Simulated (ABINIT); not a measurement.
# The band structure of CaO

CaO (space group Fm3̄m, No. 225), a = 4.807 Å. The bands below were computed with PBE in ABINIT (a plane-wave cutoff of 980 eV). Dots are the computed points. Zero is the top of the valence band.

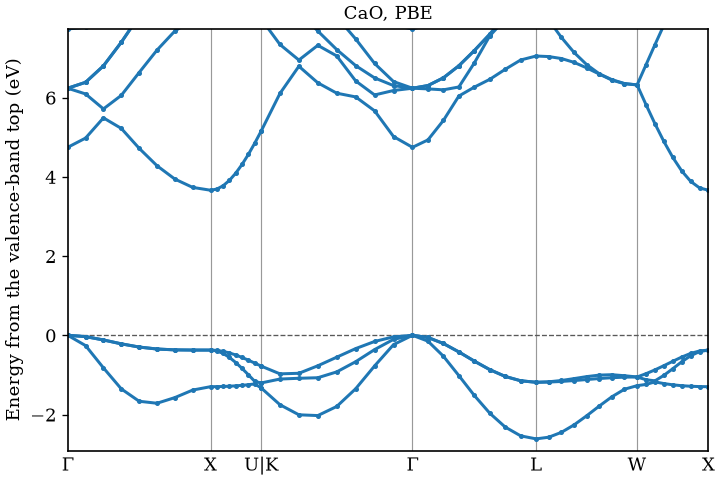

## Read from the plot

1. Where on the path is the highest filled state?
2. Where does the lowest empty state lie?
3. Is the gap on this path direct, and how large is it?

## Answers

1. At Γ.
2. At X.
3. Indirect, 3.66 eV; the smallest vertical gap is 4.04 eV.

PBE as a rule gives too small a gap, so the measured one is probably larger.

Measured cost of this study's runs, whether or not they are used above (ABINIT, PBE, CaO, 2 atoms, cutoff 36 Ha), all on 4 MPI ranks of Arm Neoverse V1, shared host:

| run | k-mesh | wall time |
| --- | --- | --- |
| SCF | 8×8×8 | 9.7 s |
| bands | – | 7.7 s |

Each time is that of one step. Some steps read the files of earlier runs, which need not all be listed here.
